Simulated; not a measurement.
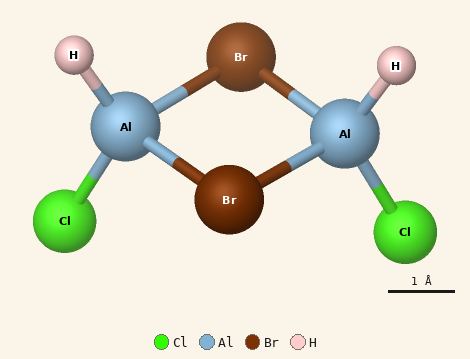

Fig. 1: The input geometry (ball-and-stick view, seen at a tilt). Sticks mark near contacts. Bond lengths as drawn: Al–Br 2.45 Å, Al–Cl 2.09 Å and Al–H 1.56 Å.

## Run report: Al₂H₂Br₂Cl₂, molecular dynamics

Al₂H₂Br₂Cl₂, computed with RKS PBE-d4/6-31G*.

The geometry comes from this level: PBE0-D4/def2-TZVP.

Input
```yaml
crystal:
  periodic: [false, false, false]
  atoms:
    - {symbol: Cl, position_ang: [1.899639, -0.073846, -2.500366]}
    - {symbol: Al, position_ang: [1.626754, -0.045064, -0.427507]}
    - {symbol: Br, position_ang: [0.006468, -1.777924, 0.166683]}
    - {symbol: Al, position_ang: [-1.547460, 0.045268, 0.659107]}
    - {symbol: Cl, position_ang: [-3.033600, 0.066546, -0.811594]}
    - {symbol: Br, position_ang: [0.094413, 1.778371, 0.127950]}
    - {symbol: H, position_ang: [2.810373, -0.063078, 0.594050]}
    - {symbol: H, position_ang: [-1.856577, 0.069736, 2.191656]}
basis:
  gaussian: {orbitals: "6-31G*"}
hamiltonian: {xc: {name: PBE}, dispersion: d4}
md: {timestep: 2 fs, n_steps: 30, ensemble: nvt_langevin, temperature: 700, initial_velocities: maxwell_boltzmann, friction: 0.01, seed: 648}
```

Launch command:
```bash
dft run in.yaml --threads 4 --pin off --events-out ev --progress --plain --max-ram 11315MiB
```

Log
```
Functional definition: PBE
  name "PBE"
  cite "Perdew, Burke & Ernzerhof, Phys. Rev. Lett. 77, 3865 (1996) doi:10.1103/PhysRevLett.77.3865"
  parent pbe
  parameter kappa = 0.804
  parameter beta = 0.06672455060314922
  exchange = pbe_x(kappa = kappa, mu = beta*pi^2/3)
  correlation = pbe_c(beta = beta)
1658 factors; their error is unknown
mean field evaluation 1: about -178313.8277 eV, gradient 2.4e1 eV
mean field evaluation 2: about -178313.3647 eV, gradient 2.8e1 eV
mean field evaluation 4: about -178315.5309 eV, gradient 1.2e0 eV
mean field evaluation 8: about -178315.5373 eV, gradient 9.9e-3 eV
mean field evaluation 16: about -178315.4950 eV, gradient 5.6e-5 eV
mean field -178315.49503320 eV, -6552.9735758866 hartree, gradient 5.6e-5 eV, S^2 0.000000; 0 other end points of the search recorded, 0 dependent functions left out
the calculation of the forces begins
reference -178315.49508415 eV, -6552.9735777588 hartree; 66, 66 occupied and 84, 84 virtual orbitals, 1658 factors
md step     0: t =     0.00 fs  T =   612.5 K  F+E_penalty+E_count = -178315.87589875 eV  E_kin = 0.633374 eV  (25 SCF iters)
these checks for a lower state are left out or cut short: starts, cluster_reference, orbital_swaps, neighbouring_geometries, increment
1658 factors; their error is unknown
mean field -178315.39420723 eV, -6552.9698706003 hartree, gradient 2.6e-5 eV, S^2 0.000000; 0 other end points of the search recorded, 0 dependent functions left out
the calculation of the forces begins
reference -178315.39425807 eV, -6552.9698724688 hartree; 66, 66 occupied and 84, 84 virtual orbitals, 1658 factors
md step     1: t =     2.00 fs  T =   502.3 K  F+E_penalty+E_count = -178315.77408192 eV  E_kin = 0.519421 eV  (26 SCF iters, 5 dispersion substeps)
[... from here on the SCF iterations and repeated set-up lines of each step are left out, up to the last step ...]
md step     2: t =     4.00 fs  T =   363.9 K  F+E_penalty+E_count = -178315.62952296 eV  E_kin = 0.376333 eV  (26 SCF iters, 5 dispersion substeps)
md step     3: t =     6.00 fs  T =   383.7 K  F+E_penalty+E_count = -178315.63724785 eV  E_kin = 0.396734 eV  (27 SCF iters, 5 dispersion substeps)
md step     4: t =     8.00 fs  T =   499.7 K  F+E_penalty+E_count = -178315.74534251 eV  E_kin = 0.516696 eV  (26 SCF iters, 5 dispersion substeps)
md step     5: t =    10.00 fs  T =   430.0 K  F+E_penalty+E_count = -178315.79045841 eV  E_kin = 0.444665 eV  (26 SCF iters, 5 dispersion substeps)
md step     6: t =    12.00 fs  T =   341.0 K  F+E_penalty+E_count = -178315.65329244 eV  E_kin = 0.352642 eV  (26 SCF iters, 5 dispersion substeps)
md step     7: t =    14.00 fs  T =   248.3 K  F+E_penalty+E_count = -178315.53499890 eV  E_kin = 0.256794 eV  (27 SCF iters, 5 dispersion substeps)
md step     8: t =    16.00 fs  T =   322.0 K  F+E_penalty+E_count = -178315.66386763 eV  E_kin = 0.332941 eV  (27 SCF iters, 5 dispersion substeps)
md step     9: t =    18.00 fs  T =   475.9 K  F+E_penalty+E_count = -178315.75465180 eV  E_kin = 0.492110 eV  (26 SCF iters, 5 dispersion substeps)
md step    10: t =    20.00 fs  T =   367.7 K  F+E_penalty+E_count = -178315.60196033 eV  E_kin = 0.380218 eV  (26 SCF iters, 5 dispersion substeps)
md step    11: t =    22.00 fs  T =   272.7 K  F+E_penalty+E_count = -178315.50702069 eV  E_kin = 0.281978 eV  (27 SCF iters, 5 dispersion substeps)
md step    12: t =    24.00 fs  T =   285.6 K  F+E_penalty+E_count = -178315.60496821 eV  E_kin = 0.295342 eV  (27 SCF iters, 5 dispersion substeps)
md step    13: t =    26.00 fs  T =   491.6 K  F+E_penalty+E_count = -178315.69734444 eV  E_kin = 0.508389 eV  (26 SCF iters, 5 dispersion substeps)
md step    14: t =    28.00 fs  T =   488.9 K  F+E_penalty+E_count = -178315.65730421 eV  E_kin = 0.505551 eV  (26 SCF iters, 5 dispersion substeps)
md step    15: t =    30.00 fs  T =   354.8 K  F+E_penalty+E_count = -178315.51207843 eV  E_kin = 0.366864 eV  (27 SCF iters, 5 dispersion substeps)
md step    16: t =    32.00 fs  T =   468.4 K  F+E_penalty+E_count = -178315.57486241 eV  E_kin = 0.484347 eV  (27 SCF iters, 5 dispersion substeps)
md step    17: t =    34.00 fs  T =   608.4 K  F+E_penalty+E_count = -178315.74277286 eV  E_kin = 0.629124 eV  (26 SCF iters, 5 dispersion substeps)
md step    18: t =    36.00 fs  T =   547.2 K  F+E_penalty+E_count = -178315.67315647 eV  E_kin = 0.565823 eV  (27 SCF iters, 5 dispersion substeps)
md step    19: t =    38.00 fs  T =   433.8 K  F+E_penalty+E_count = -178315.55098568 eV  E_kin = 0.448579 eV  (27 SCF iters, 5 dispersion substeps)
md step    20: t =    40.00 fs  T =   430.1 K  F+E_penalty+E_count = -178315.58200467 eV  E_kin = 0.444758 eV  (27 SCF iters, 5 dispersion substeps)
md step    21: t =    42.00 fs  T =   523.8 K  F+E_penalty+E_count = -178315.69144001 eV  E_kin = 0.541618 eV  (26 SCF iters, 5 dispersion substeps)
md step    22: t =    44.00 fs  T =   545.9 K  F+E_penalty+E_count = -178315.70070884 eV  E_kin = 0.564537 eV  (26 SCF iters, 5 dispersion substeps)
md step    23: t =    46.00 fs  T =   487.3 K  F+E_penalty+E_count = -178315.54067334 eV  E_kin = 0.503925 eV  (27 SCF iters, 5 dispersion substeps)
md step    24: t =    48.00 fs  T =   511.5 K  F+E_penalty+E_count = -178315.49327119 eV  E_kin = 0.528908 eV  (27 SCF iters, 5 dispersion substeps)
md step    25: t =    50.00 fs  T =   592.8 K  F+E_penalty+E_count = -178315.66984360 eV  E_kin = 0.613042 eV  (27 SCF iters, 5 dispersion substeps)
md step    26: t =    52.00 fs  T =   717.0 K  F+E_penalty+E_count = -178315.66066786 eV  E_kin = 0.741456 eV  (27 SCF iters, 5 dispersion substeps)
md step    27: t =    54.00 fs  T =   571.4 K  F+E_penalty+E_count = -178315.45940374 eV  E_kin = 0.590831 eV  (26 SCF iters, 5 dispersion substeps)
md step    28: t =    56.00 fs  T =   494.1 K  F+E_penalty+E_count = -178315.36303882 eV  E_kin = 0.510977 eV  (27 SCF iters, 5 dispersion substeps)
md step    29: t =    58.00 fs  T =   550.3 K  F+E_penalty+E_count = -178315.45219788 eV  E_kin = 0.569097 eV  (27 SCF iters, 5 dispersion substeps)
these checks for a lower state are left out or cut short: starts, cluster_reference, orbital_swaps, neighbouring_geometries, increment
1658 factors; their error is unknown
mean field -178315.22918147 eV, -6552.9638060157 hartree, gradient 2.5e-5 eV, S^2 0.000000; 0 other end points of the search recorded, 0 dependent functions left out
the calculation of the forces begins
reference -178315.22923208 eV, -6552.9638078754 hartree; 66, 66 occupied and 84, 84 virtual orbitals, 1658 factors
1658 factors; their error is unknown
mean field evaluation 256: about -178315.2292 eV, gradient 2.5e-2 eV
mean field -178315.22918147 eV, -6552.9638060157 hartree, gradient 2.5e-5 eV, S^2 0.000000; 1 other end points of the search recorded, 0 dependent functions left out
the calculation of the forces begins
reference -178315.22923208 eV, -6552.9638078754 hartree; 66, 66 occupied and 84, 84 virtual orbitals, 1658 factors
md step    30: t =    60.00 fs  T =   662.8 K  F+E_penalty+E_count = -178315.59755836 eV  E_kin = 0.685382 eV  (28 SCF iters, 5 dispersion substeps)
```

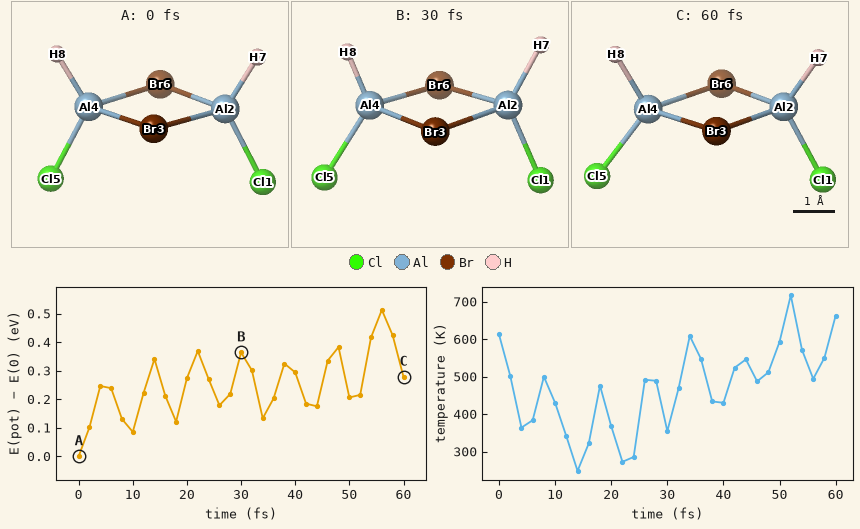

Fig. 2: Frames of the molecular dynamics (ball-and-stick, seen at a tilt) above the curves, on which the letters mark them. The trajectory kept here has 31 frames over 60 fs. The temperature starts at 612 K, ranges from 248 to 717 K and averages 531 K over the second half. The potential energy ends 0.278 eV above its first value. After an unweighted best fit of the last frame on the first, the root-mean-square displacement is 0.16 Å, and Cl5 has moved furthest (0.29 Å).

```
Total energy: -178315.59760897 eV, -6552.9773454764 hartree
Atom 0 at     1.777753    -0.049143    -2.454300 Å, force     0.098064     0.120287    -0.348913 eV/Å
Atom 1 at     1.500341    -0.096533    -0.371732 Å, force     0.827756     0.530163     0.123618 eV/Å
Atom 2 at    -0.044067    -1.798789     0.037936 Å, force    -0.862962    -0.509820     0.185634 eV/Å
Atom 3 at    -1.683335    -0.001672     0.631885 Å, force    -0.146033    -0.170536     1.289840 eV/Å
Atom 4 at    -3.439277    -0.036566    -0.566326 Å, force     0.365745     0.106971    -0.059340 eV/Å
Atom 5 at    -0.004252     1.858148     0.158011 Å, force    -0.265740    -0.728095     0.110314 eV/Å
Atom 6 at     2.761734    -0.328660     0.600522 Å, force    -0.325672     0.275170    -0.111311 eV/Å
Atom 7 at    -1.938891    -0.267110     2.289340 Å, force     0.308843     0.375861    -1.189843 eV/Å
Dipole moment:     0.098258     0.025930     0.365212 e Å
```

Trajectory as extended XYZ (Å, eV, eV/Å), 12 of the 31 frames kept, from step=0 to step=30
```
8
Properties=species:S:1:pos:R:3:forces:R:3 step=0 time_fs=0.0 energy=-178315.87590 temperature=612.5
Cl    1.8996   -0.0738   -2.5004    0.0793  -0.0066  -0.3946
Al    1.6268   -0.0451   -0.4275   -0.0993   0.0052   0.1511
Br    0.0065   -1.7779    0.1667    0.0043  -0.2653   0.0348
Al   -1.5475    0.0453    0.6591    0.1712  -0.0025   0.0585
Cl   -3.0336    0.0665   -0.8116   -0.3046   0.0043  -0.2633
Br    0.0944    1.7784    0.1280    0.0176   0.2646   0.0295
H     2.8104   -0.0631    0.5940    0.1824  -0.0032   0.1521
H    -1.8566    0.0697    2.1917   -0.0509   0.0035   0.2319
8
Properties=species:S:1:pos:R:3:forces:R:3 step=3 time_fs=6.0 energy=-178315.63725 temperature=383.7
Cl    1.8925   -0.0637   -2.5007    0.0994  -0.0064   0.0824
Al    1.6576   -0.0487   -0.3941   -0.5951  -0.0495  -0.5867
Br    0.0035   -1.7828    0.1417    0.0981  -0.0939   0.0569
Al   -1.5317    0.0825    0.6481   -0.3485  -0.3730   2.0962
Cl   -3.0554    0.0418   -0.7867   -0.2630   0.0405  -0.2167
Br    0.0840    1.7750    0.1311    0.1447   0.4479  -0.0324
H     2.7830    0.0439    0.6454    0.5363  -0.0485   0.4084
H    -1.8606    0.0396    2.3975    0.3281   0.0828  -1.8081
8
Properties=species:S:1:pos:R:3:forces:R:3 step=5 time_fs=10.0 energy=-178315.79046 temperature=430.0
Cl    1.8827   -0.0586   -2.4946    0.1619  -0.0054   0.2261
Al    1.6720   -0.0518   -0.3776    0.3123   0.0882   0.4134
Br    0.0009   -1.7871    0.1246    0.1645  -0.0002   0.0593
Al   -1.5295    0.1034    0.6548   -0.1602  -0.5263   0.4323
Cl   -3.0697    0.0297   -0.7757   -0.1640   0.0614  -0.1115
Br    0.0750    1.7752    0.1325    0.2496   0.5435  -0.1010
H     2.8304    0.1214    0.7926   -0.5325  -0.2268  -0.7295
H    -1.7741    0.0347    2.2291   -0.0317   0.0656  -0.1891
8
Properties=species:S:1:pos:R:3:forces:R:3 step=8 time_fs=16.0 energy=-178315.66387 temperature=322.0
Cl    1.8696   -0.0597   -2.4792    0.2363  -0.0077   0.2238
Al    1.6970   -0.0587   -0.3586   -0.0468   0.1716   0.3243
Br   -0.0035   -1.7893    0.1016    0.2015   0.0856   0.1033
Al   -1.5356    0.1237    0.6617    0.0235  -0.5858  -1.5422
Cl   -3.0959    0.0107   -0.7604   -0.0541   0.0770   0.0402
Br    0.0660    1.7741    0.1326    0.3583   0.6108  -0.1953
H     2.8090    0.1949    0.8230   -0.3787  -0.3128  -0.6568
H    -1.6656    0.0839    2.1341   -0.3400  -0.0387   1.7027
8
Properties=species:S:1:pos:R:3:forces:R:3 step=11 time_fs=22.0 energy=-178315.50702 temperature=272.7
Cl    1.8545   -0.0655   -2.4570    0.2758  -0.0033   0.0920
Al    1.7111   -0.0693   -0.3407   -1.8774  -0.1643  -1.4739
Br   -0.0068   -1.7906    0.0813    0.1031   0.1346   0.1967
Al   -1.5421    0.1354    0.6550   -0.1995  -0.6422   1.7199
Cl   -3.1325   -0.0014   -0.7323   -0.0096   0.0750   0.0835
Br    0.0593    1.7731    0.1334    0.4230   0.6266  -0.2365
H     2.7214    0.1690    0.7029    1.3885   0.0733   1.2102
H    -1.6441    0.1671    2.3933   -0.1040  -0.0997  -1.5920
8
Properties=species:S:1:pos:R:3:forces:R:3 step=14 time_fs=28.0 energy=-178315.65730 temperature=488.9
Cl    1.8360   -0.0798   -2.4351    0.3116   0.0183  -0.3170
Al    1.7003   -0.0795   -0.3439    0.2385   0.3508   0.9588
Br   -0.0091   -1.7917    0.0715    0.0251   0.0778   0.2468
Al   -1.5471    0.1268    0.6655   -0.2861  -0.6397  -0.5730
Cl   -3.1773   -0.0073   -0.7035    0.2051   0.0694   0.2144
Br    0.0431    1.7743    0.1374    0.5633   0.5621  -0.2865
H     2.9042    0.1525    0.8141   -0.8004  -0.3173  -0.8709
H    -1.6311    0.2008    2.2003   -0.2571  -0.1214   0.6274
8
Properties=species:S:1:pos:R:3:forces:R:3 step=16 time_fs=32.0 energy=-178315.57486 temperature=468.4
Cl    1.8175   -0.0838   -2.4258    0.3112   0.0324  -0.5642
Al    1.6893   -0.0875   -0.3474    0.2407   0.3866   1.0248
Br   -0.0098   -1.7888    0.0685   -0.0997   0.0128   0.2977
Al   -1.5563    0.1170    0.6697   -0.2456  -0.6287  -2.1040
Cl   -3.2106   -0.0107   -0.6850    0.3222   0.0512   0.2527
Br    0.0328    1.7842    0.1428    0.5973   0.4010  -0.2849
H     2.9275    0.0744    0.7649   -0.7831  -0.2049  -0.7259
H    -1.6652    0.2433    2.1211   -0.3430  -0.0503   2.1037
8
Properties=species:S:1:pos:R:3:forces:R:3 step=19 time_fs=38.0 energy=-178315.55099 temperature=433.8
Cl    1.7959   -0.0868   -2.4217    0.2443   0.0648  -0.8103
Al    1.6558   -0.1012   -0.3538   -1.4990   0.3654  -0.6254
Br   -0.0138   -1.7837    0.0642   -0.3635  -0.1378   0.3608
Al   -1.5686    0.1030    0.6571   -0.6763  -0.1373   1.4236
Cl   -3.2619   -0.0139   -0.6519    0.4073   0.0336   0.2074
Br    0.0220    1.7998    0.1475    0.5210   0.1537  -0.2040
H     2.8278   -0.0800    0.5524    1.2157   0.0311   1.1022
H    -1.7890    0.2938    2.3615    0.1504  -0.3733  -1.4542
8
Properties=species:S:1:pos:R:3:forces:R:3 step=22 time_fs=44.0 energy=-178315.70071 temperature=545.9
Cl    1.7860   -0.0816   -2.4239    0.2086   0.1027  -0.8490
Al    1.6060   -0.1099   -0.3605    0.6405   0.4280   0.7250
Br   -0.0187   -1.7822    0.0602   -0.6323  -0.3314   0.3903
Al   -1.5873    0.0798    0.6654   -0.5689  -0.1460  -0.5315
Cl   -3.3127   -0.0217   -0.6257    0.5793   0.0297   0.2323
Br    0.0139    1.8146    0.1488    0.4082  -0.1035  -0.1249
H     2.9284   -0.2495    0.5923   -0.6445   0.1914  -0.2593
H    -1.8476    0.2400    2.1893    0.0091  -0.1710   0.4171
8
Properties=species:S:1:pos:R:3:forces:R:3 step=25 time_fs=50.0 energy=-178315.66984 temperature=592.8
Cl    1.7849   -0.0715   -2.4314    0.1464   0.1315  -0.6036
Al    1.5549   -0.1147   -0.3577    0.8816   0.4429   0.3626
Br   -0.0263   -1.7892    0.0532   -0.8538  -0.4596   0.3596
Al   -1.6153    0.0580    0.6695   -0.4114  -0.1121  -1.1276
Cl   -3.3619   -0.0347   -0.6002    0.6559   0.0761   0.2266
Br    0.0064    1.8310    0.1503    0.1501  -0.3502   0.0062
H     2.8700   -0.3553    0.5719   -0.5519   0.3140  -0.1666
H    -1.8819    0.0596    2.1662   -0.0169  -0.0425   0.9426
8
Properties=species:S:1:pos:R:3:forces:R:3 step=27 time_fs=54.0 energy=-178315.45940 temperature=571.4
Cl    1.7790   -0.0643   -2.4391    0.1069   0.1505  -0.5306
Al    1.5303   -0.1124   -0.3614   -0.2210   0.6885  -0.6341
Br   -0.0310   -1.7932    0.0464   -0.9716  -0.5166   0.3185
Al   -1.6407    0.0368    0.6529   -0.5992  -0.2224   1.6207
Cl   -3.3922   -0.0397   -0.5844    0.5475   0.0971   0.1227
Br    0.0020    1.8411    0.1530   -0.0301  -0.5125   0.0788
H     2.7519   -0.3851    0.4968    0.7308   0.1237   0.7598
H    -1.9446   -0.0913    2.3945    0.4367   0.1916  -1.7359
8
Properties=species:S:1:pos:R:3:forces:R:3 step=30 time_fs=60.0 energy=-178315.59756 temperature=662.8
Cl    1.7778   -0.0491   -2.4543    0.0981   0.1203  -0.3489
Al    1.5003   -0.0965   -0.3717    0.8278   0.5302   0.1236
Br   -0.0441   -1.7988    0.0379   -0.8630  -0.5098   0.1856
Al   -1.6833   -0.0017    0.6319   -0.1460  -0.1705   1.2898
Cl   -3.4393   -0.0366   -0.5663    0.3657   0.1070  -0.0593
Br   -0.0043    1.8581    0.1580   -0.2657  -0.7281   0.1103
H     2.7617   -0.3287    0.6005   -0.3257   0.2752  -0.1113
H    -1.9389   -0.2671    2.2893    0.3088   0.3759  -1.1898
```

Results in brief

```json
{"quantity": "outcome", "value": "finished"}
{"quantity": "mean temperature over the second half", "value": "531 K"}
{"quantity": "trajectory", "value": "30 steps, 60 fs"}
{"quantity": "ensemble", "value": "nvt_langevin"}
{"quantity": "temperature in the input", "value": "700 K"}
{"quantity": "time step", "value": "2 fs"}
{"quantity": "potential energy (last step)", "value": "−178315.5976 eV"}
{"quantity": "mean-field energy (last step)", "value": "−178315.2292 eV"}
{"quantity": "dispersion energy (last step)", "value": "−0.3684 eV"}
{"quantity": "SCF solution under orbital rotations (last step)", "value": "stable"}
{"quantity": "largest force (length of the vector) (last step)", "value": "1.309 eV/Å"}
{"quantity": "dipole moment (last step)", "value": "1.82 D"}
{"quantity": "hardware", "value": "4 threads of Arm Neoverse V1, 23 GiB of memory available, shared host"}
{"quantity": "wall time", "value": "87 s (CPU time 5.6 min)"}
{"quantity": "peak memory", "value": "0.26 GiB"}
```

So short a trajectory is not equilibrated. The logged temperature at the start can lie below the typed one, since it is counted over all degrees of freedom.
